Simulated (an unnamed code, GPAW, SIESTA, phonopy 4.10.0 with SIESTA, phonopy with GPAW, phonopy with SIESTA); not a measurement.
# Sn (Fd-3m): phonons from several programs, part 3 of 3

Wanted: supercells of Sn (Fd-3m) of one size, with several sources of forces.

unnamed code; DFT PBE, scalar-relativistic, plane waves, PAW (first level; the others are named where they enter).

So far, highest frequency (cm⁻¹): step 9 (from forces to phonons, GPAW PBE (own cell)) 173.

The database entry behind the starting cell differs from later determinations by our own check (about 0.3 % short, nanocrystals), so it need not match the best structure at ambient conditions.

## 12. Displaced cells, SIESTA PBE SZ (own cell)

Level of this step: DFT PBE, numerical atomic orbitals (SZ), PseudoDojo norm-conserving pseudopotentials converted to PSML (SIESTA).

File forces.py:

```python
import os
import numpy as np
from ase.io import read, write
from ase.units import Rydberg
from ase.calculators.siesta import Siesta
from ase.calculators.siesta.parameters import Species
from glob import glob

def calculator(label):
    return Siesta(label='siesta', directory=label, command='mpirun -n 4 siesta < PREFIX.fdf > PREFIX.out', xc='PBE', basis_set='SZ',
                  energy_shift=0.005 * Rydberg, mesh_cutoff=300 * Rydberg, spin='non-polarized', pseudo_path=os.path.abspath('pseudo'), symlink_pseudos=True,
                  species=[Species(symbol=e, basis_set='SZ', pseudopotential=e + '.psml') for e in ['Sn']],
                  fdf_arguments={'kgrid.MonkhorstPack': ['5 0 0 0.0', '0 5 0 0.0', '0 0 5 0.0'], 'SCF.DM.Tolerance': 1e-6, 'MaxSCFIterations': 200, 'SCF.MustConverge': True,
                                 'ElectronicTemperature': '0.1 eV', 'SCF.Mixer.Weight': 0.2, 'SCF.Mixer.History': 8, 'Diag.ParallelOverK': True})

forces = []
for name in sorted(glob('POSCAR-*')):
    atoms = read(name, format='vasp')
    atoms.calc = calculator(name.replace('POSCAR', 'disp'))
    forces.append(atoms.get_forces())
    print(name, 'energy', round(atoms.get_potential_energy(), 6), 'eV  largest force', round(float(abs(forces[-1]).max()), 5), 'eV/A', flush=True)
np.save('forces.npy', np.array(forces))
```

File POSCAR:

```
Sn
 1.0000000000000000
    -3.3829920999999992    0.0000000000000000    3.3829920999999992
     0.0000000000000000    3.3829921000000018    3.3829920999999996
    -3.3829920999999992    3.3829921000000009    0.0000000000000000
 Sn 
   2
Direct
  0.5000000000000000  0.4999999999999999  0.5000000000000000
  0.2500000000000000  0.2500000000000000  0.2500000000000000
```

File displace.py:

```python
import phonopy
from phonopy.interface.calculator import read_crystal_structure, write_supercells_with_displacements

cell, info = read_crystal_structure('POSCAR', interface_mode='vasp')
ph = phonopy.Phonopy(cell, supercell_matrix=[2, 2, 2], primitive_matrix='P')
ph.generate_displacements(distance=0.02)
write_supercells_with_displacements('vasp', ph.supercell, ph.supercells_with_displacements)
ph.save('phonopy_disp.yaml')
print(len(ph.supercells_with_displacements), 'displaced supercells of', len(ph.supercell), 'atoms')
```

Started as:

```bash
$ python displace.py
$ python forces.py
```

What it wrote:

```text
POSCAR-001 energy -34293.656991 eV  largest force 0.11336 eV/A
```

The largest force component is 0.11 eV/Å.

## 13. From forces to phonons, SIESTA PBE SZ (own cell)

File phonons.py:

```python
import numpy as np
import phonopy

ph = phonopy.load('phonopy_disp.yaml', produce_fc=False, is_nac=False)
f = np.load('forces.npy')
ph.forces = f - f.mean(axis=1, keepdims=True)
ph.produce_force_constants()
ph.symmetrize_force_constants()
ph.run_mesh([2, 2, 2], is_gamma_center=True)
for q, w, x in zip(ph.mesh.qpoints, ph.mesh.weights, ph.mesh.frequencies):
    print('q', np.round(q, 4), 'weight', w, 'THz', np.round(x, 3))
ph.run_mesh([15, 15, 15], is_gamma_center=True)
ph.run_thermal_properties(temperatures=[100, 300], cutoff_frequency=0.05)
for t, F, S, C in zip(*ph.thermal_properties.thermal_properties):
    print(f'T {t:.0f} K  F {F:.3f} kJ/mol  S {S:.3f} J/K/mol  Cv {C:.3f} J/K/mol')
```

Started as:

```bash
$ python phonons.py
```

What it wrote:

```text
q [0. 0. 0.] weight 1 THz [-0.    -0.     0.     5.506  5.506  5.506]
q [-0.5  0.   0. ] weight 4 THz [0.936 0.936 3.803 4.661 5.581 5.581]
q [-0.5 -0.5  0. ] weight 3 THz [1.07  1.07  4.386 4.386 5.447 5.447]
T 100 K  F 2.373 kJ/mol  S 40.578 J/K/mol  Cv 37.838 J/K/mol
T 300 K  F -11.321 kJ/mol  S 89.353 J/K/mol  Cv 48.181 J/K/mol
```

Numbers from this step:

* mean frequency: 119.7 cm⁻¹
* Debye temperature (second moment): 252 K
* logarithmic mean frequency: 96.2 cm⁻¹
* highest optical zone-centre mode (no LO-TO term): 183.7 cm⁻¹
* lowest optical zone-centre mode: 183.7 cm⁻¹
* lowest mode on the q mesh (acoustic ones at the zone centre apart): 31.21 cm⁻¹
* zero-point energy per atom: 22.26 meV
* heat capacity at 300 K: 24.09 J/(mol atoms K)
* vibrational entropy at 300 K: 44.70 J/(mol atoms K)

No LO-TO term; unit eigenvectors of the mass-weighted matrix. Modes at Γ:

| mode | frequency (cm⁻¹) | symmetry |
| --- | --- | --- |
| 1 | 0.0 | T1u |
| 2 | 0.0 | T1u |
| 3 | 0.0 | T1u |
| 4 | 183.7 | T2g |
| 5 | 183.7 | T2g |
| 6 | 183.7 | T2g |

Frequencies (cm⁻¹) at each irreducible wavevector; negative means imaginary. Frequencies by wavevector:

| q (fractions) | star | mode 1 | mode 2 | mode 3 | mode 4 | mode 5 | mode 6 |
| --- | --- | --- | --- | --- | --- | --- | --- |
| 0 0 0 | 1 | 0 | 0 | 0 | 183.7 | 183.7 | 183.7 |
| -0.5 0 0 | 4 | 31.21 | 31.21 | 126.8 | 155.5 | 186.2 | 186.2 |
| -0.5 -0.5 0 | 3 | 35.69 | 35.69 | 146.3 | 146.3 | 181.7 | 181.7 |

Phonopy, no LO-TO term. The phonon branches at the labelled points (cm⁻¹):

| point | branch 1 | branch 2 | branch 3 | branch 4 | branch 5 | branch 6 |
| --- | --- | --- | --- | --- | --- | --- |
| Γ | 0 | 0 | 0 | 184 | 184 | 184 |
| X | 36 | 36 | 146 | 146 | 182 | 182 |
| U | 36 | 63 | 135 | 146 | 183 | 183 |
| jump to K | 36 | 63 | 135 | 146 | 183 | 183 |
| Γ | 0 | 0 | 0 | 184 | 184 | 184 |
| L | 31 | 31 | 127 | 156 | 186 | 186 |
| W | 56 | 56 | 139 | 139 | 183 | 183 |
| X | 36 | 36 | 146 | 146 | 182 | 182 |

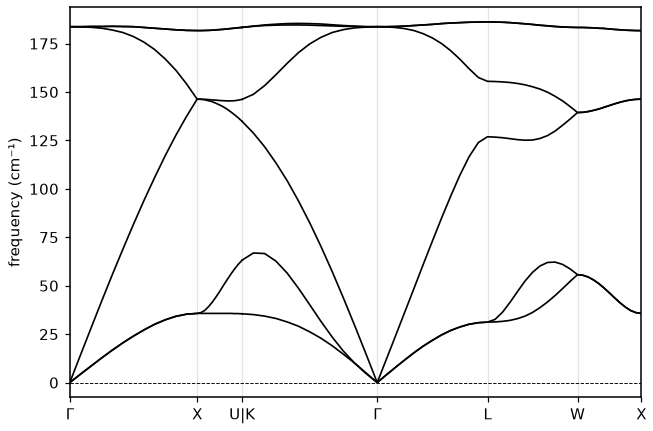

Phonon branches along the path.

Harmonic thermodynamic functions per atom, summed by phonopy over a mesh off the zone centre; melting is ignored. Thermodynamic functions:

| T (K) | F_vib (meV/atom) | S (J/mol-atom/K) | C_V (J/mol-atom/K) |
| --- | --- | --- | --- |
| 0 | 22.26 | 0 | 0 |
| 50 | 20.15 | 9.714 | 11.45 |
| 100 | 12.29 | 20.3 | 18.92 |
| 200 | -17.06 | 35.1 | 23.11 |
| 300 | -58.72 | 44.7 | 24.09 |
| 400 | -108.8 | 51.68 | 24.46 |
| 500 | -165.3 | 57.16 | 24.63 |
| 600 | -227 | 61.66 | 24.73 |
| 700 | -292.9 | 65.48 | 24.78 |
| 800 | -362.5 | 68.79 | 24.82 |
| 900 | -435.4 | 71.72 | 24.85 |
| 1000 | -511.1 | 74.33 | 24.86 |

The highest mode goes from 172 cm⁻¹ in the first level to 186 cm⁻¹, in a cell 5.1 % larger.

## 14. Side by side: unnamed-code PBE and SIESTA PBE SZ (own cell)

Modes are paired by rank here, not by symmetry.

Numbers from this step:

```
root-mean-square difference             : 10.27 cm⁻¹
largest difference                      : 15.64 cm⁻¹
root-mean-square difference on the path : 9.5 cm⁻¹
largest difference on the path          : 15.7 cm⁻¹
```

The 12 of 15 modes that differ most. Frequencies side by side:

| q (reciprocal lattice) | mode | unnamed-code PBE (cm⁻¹) | SIESTA PBE SZ (own cell) (cm⁻¹) |
| --- | --- | --- | --- |
| 0 0 0 | 4 | 171.3 | 183.7 |
| 0 0 0 | 5 | 171.3 | 183.7 |
| 0 0 0 | 6 | 171.3 | 183.7 |
| 0 0 -0.5 | 3 | 122.6 | 126.8 |
| 0 0 -0.5 | 4 | 144.5 | 155.5 |
| 0 0 -0.5 | 5 | 171.8 | 186.2 |
| 0 0 -0.5 | 6 | 171.8 | 186.2 |
| 0 -0.5 -0.5 | 1 | 37.05 | 35.69 |
| 0 -0.5 -0.5 | 3 | 140 | 146.3 |
| 0 -0.5 -0.5 | 4 | 140 | 146.3 |
| 0 -0.5 -0.5 | 5 | 166 | 181.7 |
| 0 -0.5 -0.5 | 6 | 166 | 181.7 |

Lines: unnamed-code PBE. The phonon branches at the labelled points (cm⁻¹):

| point | branch 1 | branch 2 | branch 3 | branch 4 | branch 5 | branch 6 |
| --- | --- | --- | --- | --- | --- | --- |
| Γ | 0 | 0 | 0 | 171 | 171 | 171 |
| X | 37 | 37 | 140 | 140 | 166 | 166 |
| U | 37 | 65 | 128 | 138 | 168 | 169 |
| K | 37 | 65 | 128 | 138 | 168 | 169 |
| Γ | 0 | 0 | 0 | 171 | 171 | 171 |
| L | 32 | 32 | 123 | 144 | 172 | 172 |
| W | 57 | 57 | 131 | 131 | 169 | 169 |
| X | 37 | 37 | 140 | 140 | 166 | 166 |

The same for SIESTA PBE SZ (own cell):

(Unchanged from step 13.)

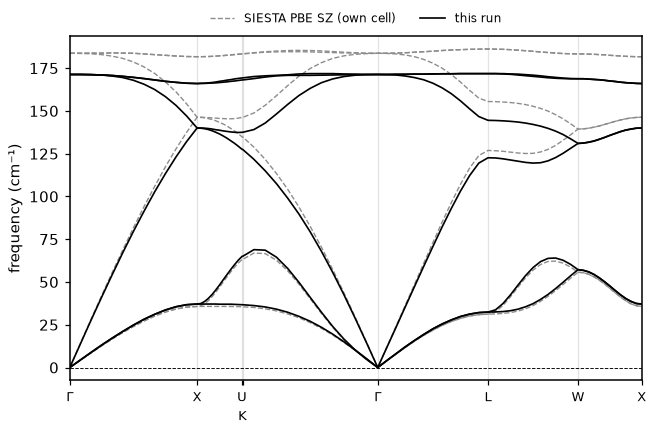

Phonon branches along the path; dashed: SIESTA PBE SZ (own cell).

Differences on the mesh leave out the acoustic modes at Γ and count each listed wavevector once.

The largest difference on the solved modes is 15.6 cm⁻¹, 9.1 % of the first level's highest frequency, between 166 and 182 cm⁻¹ as paired by rank.

## 15. All levels side by side

Results are set side by side.

No LO-TO term in any row. Ladder, by row:

| level | volume (Å³/atom) | highest (cm⁻¹) | mean of the real modes (cm⁻¹) | deepest imaginary point, path included (cm⁻¹; 0: none) | zero-point energy (eV/cell) | CPU time (s) | supercell |
| --- | --- | --- | --- | --- | --- | --- | --- |
| unnamed-code PBE | 36.85 | 171.9 | 112.8 | 0 | 0.04195 | 107.7 | 2x2x2 |
| GPAW PBE 600 (own cell) | 36.64 | 172.8 | 113.5 | 0 | 0.04223 | – | 2x2x2 |
| SIESTA PBE SZ (own cell) | 38.72 | 186.2 | 119.7 | 0 | 0.04451 | – | 2x2x2 |

The highest mode spans 171.9 to 186.2 cm⁻¹ over the rows.

## 16. Outcome

```
space group after relaxation                                                     : Fd-3m
volume per atom                                                                  : 36.9 Å³
highest optical zone-centre mode (no LO-TO term) (first level)                   : 171.3 cm⁻¹
lowest mode on the q mesh (acoustic ones at the zone centre apart) (first level) : 32.4 cm⁻¹
zero-point energy per atom (first level)                                         : 21.0 meV
heat capacity at 300 K (first level)                                             : 24.2 J/(mol atoms K)
highest frequency, unnamed-code PBE                                                    : 171.9 cm⁻¹
highest frequency, GPAW PBE 600 (own cell)                                       : 172.8 cm⁻¹
highest frequency, SIESTA PBE SZ (own cell)                                      : 186.2 cm⁻¹
```

What this shows: Each in its own relaxed cell, GPAW PBE 600 misses unnamed-code PBE by 0.50 %, and SIESTA PBE SZ, the farthest, misses it by 6.0 % of its highest frequency (root mean square). With unnamed-code PBE, Sn is stable on the wavevectors solved, and its spectrum reaches 172 cm⁻¹. GPAW PBE 600 (own cell) and SIESTA PBE SZ (own cell) stand 5.6 % apart by the same measure. Where modes are paired by rank, a crossing of modes can hide larger changes than these shares show. These are harmonic frequencies at zero temperature: anharmonic shifts and linewidths and thermal expansion are left out. In a metal the frequencies hang on the k mesh and the smearing, most of all near Kohn anomalies. The electrons are smeared by 0.1 eV in the forces, which acts like an electron temperature; in a metal or semimetal, modes can move by several per cent with it and with the k mesh.

[Host names and launcher messages were left out of these logs when they were recorded.]

[Logs are printed without paths, hosts, clocks, repeated set-up lines and the standing remarks that a program may print on its own settings, such as how far it seeks lower states.]

[Hosts, paths, dates, database ids (printed as entryN), source tags and the programs' standing remarks are cut or masked in the printed files.]
